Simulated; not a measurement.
# La₃Tl: density of states by element and shell

La₃Tl, cubic, space group Pm3̄m (No. 221), with a = 5.060 Å. An LDA+U calculation by the program (a plane-wave cutoff of 420 eV and 8 × 8 × 8 k-points); the density of states was taken on 10 × 10 × 10 k-points. An effective U acts on La f (6 eV). Zero is the Fermi level.

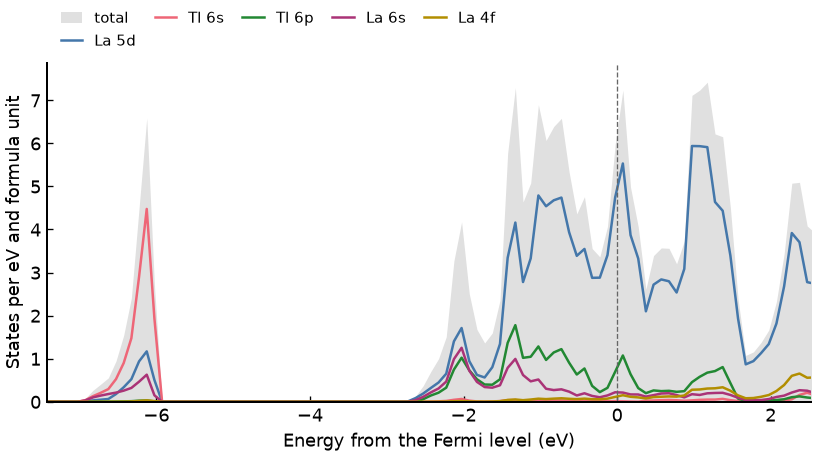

At the Fermi level lie 6.5 states per eV and formula unit, mostly La 5d (80 %) with Tl 6p (12 %). The Fermi level lies at a peak of the curve, which within 1.5 eV falls to 3.4 below and 2.6 above. The highest peak of filled states in the plot, at about −1.3 eV, is a mix of La 5d (59 %), Tl 6p (23 %) and La 6s (13 %).

Spin–orbit coupling is left out. It splits the 6p states of Tl by over 1 eV, so the real states there look different.

The run (SCF, states at listed k-points, bands and DOS, LDA+U, La3Tl, 4 atoms, k-mesh 8×8×8, cutoff 420 eV, dense mesh 10×10×10) took 21 s on 2 threads of Arm Neoverse V2, shared host.
